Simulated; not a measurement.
# ZnO: phonon dispersion

Zincite (ZnO), hexagonal, space group P6₃mc (No. 186), a = 3.235 Å and c = 5.211 Å. The phonons were computed with r²SCAN from the forces in 3 × 3 × 2 supercells with displaced atoms (a plane-wave cutoff of 500 eV and 9 × 9 × 6 k-points for the unit cell), at the computed lattice constants. The density of states beside it is slightly smoothed.

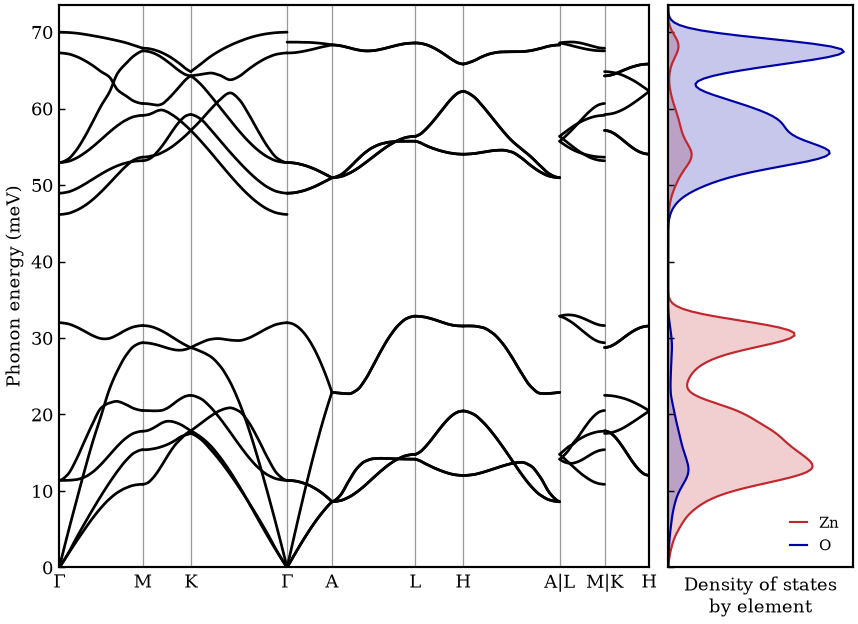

12 branches are drawn, three for each of the four atoms of the primitive cell. A gap from 33.0 to 46.2 meV parts the lower 6 branches from the upper 6. Under the gap Zn carries about 90 % of the kinetic energy, over it O carries about 90 %. Half of the modes lie below 33.0 meV. Along Γ–A, for example, the two lowest branches coincide: they are the transverse acoustic pair, which reaches 8.6 meV at A. The zero-point energy comes to 59 meV per atom. The LO–TO splitting is included. It puts the highest mode at Γ, approached from M, at 70.0 meV; without it all modes there would lie at 67.3 meV or below. The splitting depends on the direction from which Γ is reached, so some branches jump there.

Run time: 15 min on 1 × NVIDIA GB200 (shared by up to 2 runs) with 18 threads of Arm Neoverse V2, shared host (finite-displacement phonons and thermal conductivity, r2SCAN, ZnO, 4 atoms in the unit cell, k-mesh 9×9×6, cutoff 500 eV, supercell 3×3×2, third-order supercell 3×3×2, dense mesh 17×17×9).
